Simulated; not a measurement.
# Single-point calculation, with input and output: YGa2Ni

YGa2Ni (8 atoms in the cell), computed with DFT LDA, scalar-relativistic, plane waves, PAW, spin-polarised.

The structure derives from an entry of the Crystallography Open Database. Figures and captions count atoms from 1; the log counts them from 0 in places.

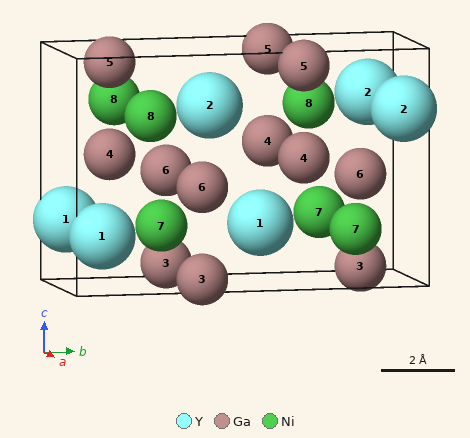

The structure as given in the input (spheres-only view of the cell 2 times as large as that of the calculation, set on its symmetry axes, seen slightly off an axis; atoms are numbered from 1 in the order of the input). An atom can appear more than once, as a periodic image.

## Input
```yaml
crystal:
  lattice:
    - [-4.131, 0.0, 0.0]
    - [2.0655, -5.025, 0.0]
    - [0.0, 0.0, 6.62]
  atoms:
    - { symbol: "Y", position: [0.928, 0.856, 0.25] }
    - { symbol: "Y", position: [0.072, 0.144, 0.75] }
    - { symbol: Ga, position: [0.644, 0.288, 0.056] }
    - { symbol: Ga, position: [0.356, 0.712, 0.556] }
    - { symbol: Ga, position: [0.356, 0.712, 0.944] }
    - { symbol: Ga, position: [0.644, 0.288, 0.444] }
    - { symbol: Ni, position: [0.209, 0.418, 0.25] }
    - { symbol: Ni, position: [0.791, 0.582, 0.75] }
magnetization:
  spin_polarized: true
basis:
  ecutwfc: 420
  fft_grid_basis: typed
kpoints:
  mp_grid: { grid: [10, 10, 6] }
hamiltonian:
  xc: lda
  pseudopotentials: { kind: paw }
scf:
  occupations: { method: gaussian, width: 0.05 }
  n_extra_bands: 10
output:
  forces: true
  stress: false
  eigenvalues: true
  bader: false
  write_density: false
  volumetric_format: npy
  populations: true
  band_densities:
    - { e_range: [-0.25, 0.25] }
    - { e_range: [-1.2, 0.0] }
    - { e_range: [0.0, 1.2] }
    - { e_range: [-9.87, -6.57] }
    - { e_range: [-6.57, -3.28] }
    - { e_range: [-14.7, -14.25] }
    - { e_range: [-22.45, -22.12] }
  dos:
    e_range: [-30, 8]
    de: 0.02
    method: { smearing: { sigma: 0.03, scheme: gaussian } }
    projected: { site_lists: { Ga: [Ga], Ni: [Ni], "Y": ["Y"] } }
checkpoint:
  read: start.run
  write: ck
  compress: false
  write_wavefunctions: false
  write_every: 100000
```

Run on 2 threads of Arm Neoverse N1, 98 GiB of memory available, shared host.

Launched with:
```bash
dft run input.yaml --threads 2 --pin off --max-ram 4096MiB --backend cpu --events-out ev --progress --plain --runs-dir out
```

## The program's output
```
Warning: checkpoint.read: spin seed differs: saved 2a26759d7608…, current 4acf30282921…; the loaded state replaces the seed-built initial guess (but the starting_ns of a DFT+U solve that opens without the state's occupation matrices), so the run may converge into the producing seed's basin, or, where the symmetry group that follows from this deck's starting moments and starting_ns does not hold the saved magnetisation, lose that magnetisation at its first build. Where atoms have moved since the state was saved, this difference can also decide whether moments are moved with them. A self-consistent run of this deck without the state starts from its starting moments and, under a DFT+U term, its starting_ns
scf.n_extra_bands = 10 over 55 filled bands (N_el = 110.0): the run solves 65 bands
Engine: dft, aarch64-unknown-linux-gnu
Pseudopotentials: kind: paw
Pseudopotential: Y, paw, valence charge 11, recommended cutoff 420 eV (normal), Y.paw
Pseudopotential: Ga, paw, valence charge 13, recommended cutoff 420 eV (normal), Ga.paw
Pseudopotential: Ni, paw, valence charge 18, recommended cutoff 420 eV (normal), Ni.paw
Functional definition: SPW92
  exchange = slater_x
  correlation = pw_c
Crystal: 8 atoms, lattice volume = 137.420 Å³
Basis set: ecut = 420 eV, 2681 PW (Γ)
Bands: 65, of which v1, the nominal top of the filled ones, is band 55 counted from 1 (54 counted from 0)
Symmetry: 8 space group operations
Space group: Cmcm (ITA 63), of the structure as read, at distance tolerance 5.2e-5 Å
k-points: 124 of 600
Non-local potential: Y, projectors of the file, l = 0: 3, l = 1: 2, l = 2: 2, l = 3: 1
Non-local potential: Ga, projectors of the file, l = 0: 2, l = 1: 2, l = 2: 3, l = 3: 1
Non-local potential: Ni, projectors of the file, l = 0: 3, l = 1: 2, l = 2: 3, l = 3: 1
PAW form: soft (Blöchl's): semilocal exchange-correlation on the pseudo side does not see the compensation charge
PAW frozen core: Y, regenerated for the run's functional, and the local potential with it (the file was generated under x = pbe(κ = 0.804, μ = 0.2195149727645171), c = pbe(β = 0.06672455060314922))
PAW frozen core: Ga, regenerated for the run's functional, and the local potential with it (the file was generated under x = pbe(κ = 0.804, μ = 0.2195149727645171), c = pbe(β = 0.06672455060314922))
PAW frozen core: Ni, regenerated for the run's functional, and the local potential with it (the file was generated under x = pbe(κ = 0.804, μ = 0.2195149727645171), c = pbe(β = 0.06672455060314922))
PAW one-centre angular grid: Y, 590 points (default); XC on 64 Gauss nodes
PAW one-centre angular grid: Ga, 590 points (default); XC on 64 Gauss nodes
PAW one-centre angular grid: Ni, 590 points (default); XC on 64 Gauss nodes
Initial density: read from a saved state, or passed on in memory by an earlier SCF of this step, an earlier step, the calling program or the single point that the run made first
Stability of the state it starts from, as read at its close in the collinear treatment: not read negative (Ritz values of 1 − χ₀K, real part plus size of imaginary part, from 0.86 to 0.89, by its mixing steps under the symmetry group of the SCF that read it); its run was given moments
Initial wavefunctions: pseudopotential atomic-orbital guess
Functional: x = slater, c = lda
iter 1 solved again at ethr=1.48e-7 eV; its pass at ethr=3.10e-3 eV (dr2=1.63e-4 eV) is discarded
SCF iter   1: F=—  HF=-33871.413765 eV  |F-HF|=—  |Δ(HF+E_count)|=         —  Δρ=9.50e-7 (↑9.50e-7 ↓9.13e-7)  dr2=3.77e-9  dr2_m=5.97e-13  M=0.000 μB ∫|m|=0.000 μB  β_m=0.30  ethr=1.48e-7  ⟨swp⟩=3.0  Hψ=100835  notcnv=0
eigensolver tolerance schedule: the retry pair's looser diagonalisation over-reported the residual by 43245.62 of it (diagonalisation noise at an unbounded share of the residual, at the tolerance the schedule requests for it); recorded, not acted on — ethr = c·dr2/N_el stays at c = 1.0e-1
preconditioner: auto → Kerker (q_TF=auto, 2.629 Å⁻¹)  [metal: Δε(μ)=0.022 eV  Ē_g=13.263 eV  σ=0.050 eV  W_gap=0.24  n_scr=48 (ndim 8)  ℏωp=30.1 eV  f_vac=0.000  D(μ)=1.72/eV (n_scr^D=4)]
spin=Collinear: Kerker preconditioning applied to the charge; magnetization (m = ρ↑ − ρ↓) channel mixes plain (no charge-response kernel on spin).
SCF iter   2: F=—  HF=-33871.413763 eV  |F-HF|=—  |Δ(HF+E_count)|=   2.68e-6  Δρ=1.10e-6 (↑1.07e-6 ↓1.10e-6)  dr2=5.38e-9  dr2_m=3.73e-13  M=0.000 μB ∫|m|=0.000 μB  β_m=0.26  ethr=3.43e-12  ⟨swp⟩=6.7  Hψ=66901  notcnv=0
SCF iter   3: F=-33871.413763 eV  HF=-33871.413763 eV  |F-HF|=3.86e-10  |Δ(HF+E_count)|=  4.07e-10  Δρ=2.48e-7 (↑2.48e-7 ↓2.35e-7)  dr2=4.72e-10  dr2_m=3.10e-13  M=0.000 μB ∫|m|=0.000 μB  ethr=3.43e-12  ⟨swp⟩=1.4  Hψ=36047  notcnv=0
SCF 1 converged in 3 iterations: F = -33871.413763 eV  dr2 = 4.72e-10
  greatest PAW one-centre occupation: 1.001 electrons in one spin orbital (limit 2), on the Ni atom at site 7 (counted from 0), in its partial waves of l = 1
SCF converged after 3 iterations
Magnetization: 0.0000 μB (55.0000 up, 55.0000 down)
Absolute magnetization: 0.0000 μB (∫|ρ↑−ρ↓|, with the PAW one-centre terms)
Spin contamination: 0.0000 ħ² per cell (⟨S²⟩ above its minimum at these occupations)
Per-site moments (μB) at R_I (Å): [(2.7484473207074778e-8, 1.1649206250000002), (2.7484473090018547e-8, 1.1649206250000004), (6.263740313391831e-9, 1.0342243353293887), (6.263740300492725e-9, 1.0342243353293887), (6.263740272233422e-9, 1.0342243353293887), (6.263740198082667e-9, 1.0342243353293885), (-1.257766923013597e-7, 1.0342243353293887), (-1.257766922021046e-7, 1.0342243353293885)]
Free energy (F): -33871.413763 eV
Harris-Foulkes:  -33871.413763 eV  (|F-HF|=3.86e-10)
Internal energy: -33871.411611 eV  (E = F + TS)
E sigma→0 (E₀):  -33871.412687 eV
Entropy (-TS):   -0.002152 eV (-0.269 meV/atom)
Fermi energy:    12.457659 eV
--- Per-component energies (eV) ---
  E_band       = -919.273107
  E_kinetic    = 1650.975808
  E_local      = -17404.083920  (includes V_loc(G=0)·N_el)
  E_nonlocal   = 3085.316564
  E_hartree    = 7710.400609
  E_xc         = -794.017465
  E_vxc        = -858.356558  (∫ρ·V_xc dr)
  E_paw        = -16222.179975  (= ΣΔE_a)
  E_vpaw       = -2813.926039  (= ΣTr[D̂ρ^β])
  E_aug_tail   = 0.000291  (compensation charges beyond the density's cutoff)
  E_ewald      = -11906.264857
  E_core_change = 8.441332  (= ΣΔE_core)
  E_smearing   = -0.002152  (= −TS)
  E_closure    = 0.000000  (closes the sum)
  Σ components = -33871.413763   (vs F -33871.413763, Δ=0.00e0)
--- Forces (eV/Å), atoms counted from 1 ---
  atom   1  Y      0.00000000     0.12243574     0.00000000
  atom   2  Y     -0.00000000    -0.12243574     0.00000000
  atom   3  Ga     0.00000000    -0.14146544    -0.11964277
  atom   4  Ga    -0.00000000     0.14146544    -0.11964277
  atom   5  Ga     0.00000000     0.14146544     0.11964277
  atom   6  Ga     0.00000000    -0.14146544     0.11964277
  atom   7  Ni    -0.00000000    -0.08884960     0.00000000
  atom   8  Ni     0.00000000     0.08884960     0.00000000
  max |Σ_I F_I| component: 2.78e-17 eV/Å
--- Band table (eV; the first three rows and the last of 248) ---
  k-point 0 ↑: bands = ["-89.7647", "-89.7647", "-50.6238", "-50.6235", "-50.5946", "-50.5946", "-50.5637", "-50.5636", "-29.6831", "-29.6616", "-9.9628", "-9.7635", "-9.7424", "-9.7415", "-9.7074", "-9.7010", "-2.2082", "-2.1753", "-2.1459", "-2.1023", "-2.0887", "-2.0749", "-2.0429", "-2.0370", "-2.0173", "-2.0173", "-2.0163", "-2.0079", "-2.0009", "-1.9495", "-1.9453", "-1.9282", "-1.9193", "-1.8850", "-1.8735", "-1.8280", "2.6101", "5.6321", "5.8483", "9.0085", "9.0776", "9.1771", "9.8397", "9.9528", "10.0902", "10.5045", "10.6294", "10.6795", "10.7470", "11.0615", "11.0790", "11.2069", "11.8040", "12.1850", "12.6641", "13.0391", "13.1325", "13.5807", "13.9559", "14.7500", "14.8593", "15.3490", "16.5059", "16.6311", "16.9195"]
  k-point 1 ↑: bands = ["-89.7647", "-89.7647", "-50.6238", "-50.6235", "-50.5946", "-50.5946", "-50.5637", "-50.5636", "-29.6817", "-29.6630", "-9.9500", "-9.7776", "-9.7394", "-9.7393", "-9.7097", "-9.7034", "-2.2035", "-2.1744", "-2.1405", "-2.1029", "-2.0893", "-2.0788", "-2.0479", "-2.0385", "-2.0265", "-2.0262", "-2.0083", "-2.0023", "-1.9906", "-1.9503", "-1.9438", "-1.9291", "-1.9159", "-1.8867", "-1.8740", "-1.8342", "2.7130", "4.9051", "6.5555", "8.7200", "9.1587", "9.3908", "9.8444", "9.9780", "10.1505", "10.5129", "10.5721", "10.6954", "10.7153", "11.0361", "11.0424", "11.3177", "11.7098", "11.8610", "12.8053", "12.8623", "13.2599", "13.7917", "13.9964", "14.9209", "15.1873", "15.3757", "15.9306", "16.6389", "16.8877"]
  k-point 2 ↑: bands = ["-89.7647", "-89.7647", "-50.6238", "-50.6236", "-50.5946", "-50.5946", "-50.5637", "-50.5636", "-29.6778", "-29.6670", "-9.9147", "-9.8154", "-9.7330", "-9.7313", "-9.7159", "-9.7103", "-2.1922", "-2.1745", "-2.1262", "-2.1028", "-2.0942", "-2.0893", "-2.0501", "-2.0425", "-2.0373", "-2.0347", "-2.0018", "-1.9981", "-1.9735", "-1.9533", "-1.9400", "-1.9315", "-1.9079", "-1.8915", "-1.8730", "-1.8493", "3.0160", "4.1447", "7.2520", "8.3031", "9.3048", "9.4810", "9.9998", "10.0555", "10.3726", "10.3894", "10.5388", "10.6468", "10.7654", "10.9506", "10.9779", "11.4906", "11.5762", "11.6887", "12.3805", "12.5844", "13.8345", "13.9129", "13.9306", "15.3309", "15.3413", "15.7400", "15.9264", "16.4839", "16.9314"]
  k-point 123 ↓: bands = ["-89.7647", "-89.7647", "-50.6237", "-50.6237", "-50.5946", "-50.5946", "-50.5638", "-50.5638", "-29.6683", "-29.6683", "-9.8565", "-9.8565", "-9.8204", "-9.8204", "-9.7125", "-9.7125", "-2.1805", "-2.1805", "-2.1118", "-2.1118", "-2.0994", "-2.0994", "-2.0446", "-2.0446", "-2.0365", "-2.0365", "-1.9830", "-1.9830", "-1.9653", "-1.9653", "-1.9315", "-1.9315", "-1.9192", "-1.9192", "-1.8450", "-1.8450", "5.0088", "5.0088", "6.5119", "6.5119", "8.9946", "8.9946", "10.0847", "10.0847", "10.2109", "10.2109", "10.4513", "10.4513", "10.7675", "10.7675", "10.9189", "10.9189", "11.3335", "11.3335", "12.2189", "12.2189", "13.4833", "13.4833", "14.9521", "14.9521", "15.3644", "15.3644", "16.4495", "16.4495", "17.0654"]
--- Löwdin populations: 8 sites ---
  site symbol       q [e]    m [muB]
     0      Y     10.4854     0.0000
     1      Y     10.4854     0.0000
     2     Ga     13.4763     0.0000
     3     Ga     13.4763     0.0000
     4     Ga     13.4763     0.0000
     5     Ga     13.4763     0.0000
     6     Ni     17.3880    -0.0000
     7     Ni     17.3880    -0.0000
  spilling = 0.003165 (of n_electrons = 110.000000)
--- Band densities, each state counted as filled ---
  window                                       electrons  max residual (eV)  cut levels
  e_range: [-0.25, 0.25]             0.925000 + 0.925000             5.7e-5           0
  e_range: [-1.2, 0]                 3.460000 + 3.460000             4.7e-6           0
  e_range: [0, 1.2]                  1.970000 + 1.970000             9.7e-5           0
  e_range: [-9.87, -6.57]            2.028333 + 2.028333             1.4e-6           0
  e_range: [-6.57, -3.28]            3.051667 + 3.051667             3.9e-6           0
  e_range: [-14.7, -14.25]         20.000000 + 20.000000             1.2e-6           0
  e_range: [-22.45, -22.12]          6.000000 + 6.000000             2.2e-7           0
```

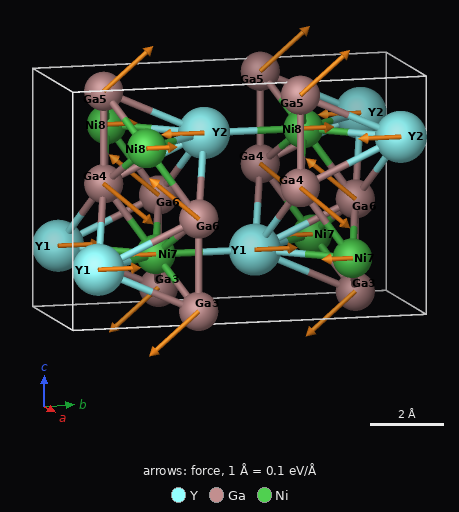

Forces on the atoms as orange arrows (ball-and-stick view of the cell 2 times as large as that of the calculation, set on its symmetry axes, seen slightly off an axis; atoms are numbered from 1 in the order of the input). The largest act on all 4 Ga atoms (0.19 eV/Å); Y1, Y2 (0.12 eV/Å); Ni7, Ni8 (0.09 eV/Å). The geometry is not a stationary point of this energy.

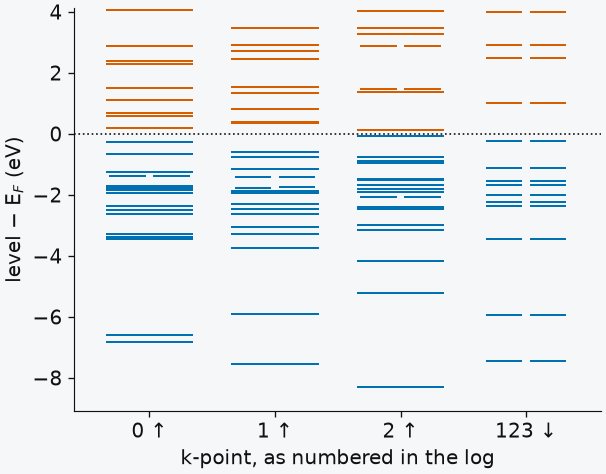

Kohn–Sham levels near the Fermi level (dotted) at the few k-points that the log prints; levels within 0.02 eV of each other stand side by side. The system is metallic on the full mesh.

## Summary

```tsv
quantity	value
outcome	converged
space group (tolerance 0.01 Å)	Cmcm (63)
electrons treated	110
free energy	−33871.4138 eV
Fermi energy	12.458 eV
gap on the k-point mesh	none (metallic)
net moment of the cell	0.00 μB
integrated absolute moment	0.00 μB
largest force (length of the vector)	0.185 eV/Å
wall time	7.5 min (CPU time 15 min)
peak memory	2.2 GiB
```
